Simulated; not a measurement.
# Li₂O: vibrational heat capacity

Li₂O (space group Fm3̄m, No. 225); a = 4.626 Å. The phonons behind the curve were computed with PBE from force constants that density-functional perturbation theory gave on 4 × 4 × 4 wavevectors (a plane-wave cutoff of 420 eV and 8 × 8 × 8 k-points), at the computed lattice constants.

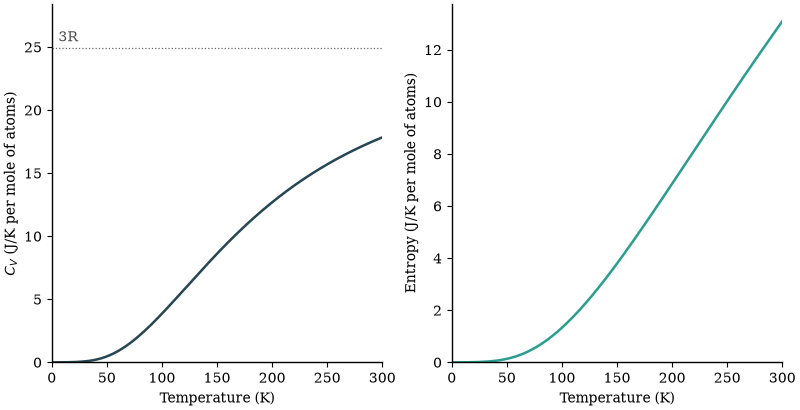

At 300 K the heat capacity is 17.8 J/K per mole of atoms, 72 % of the classical 3R = 24.9. It passes half of the classical value at 197 K. The highest phonon frequency is 714 cm⁻¹, which corresponds to 1028 K: far below that temperature the stiffest modes are hardly excited. The vibrational entropy at 300 K is 13.1 J/K per mole of atoms. The calculation is harmonic and at constant volume, so a measured heat capacity at constant pressure lies somewhat higher at high temperature.

Run time: 22 s on 4 threads of Arm Neoverse V2, shared host (DFPT phonons, PBE, Li2O, 3 atoms, k-mesh 8×8×8, cutoff 420 eV, q-mesh 4×4×4).
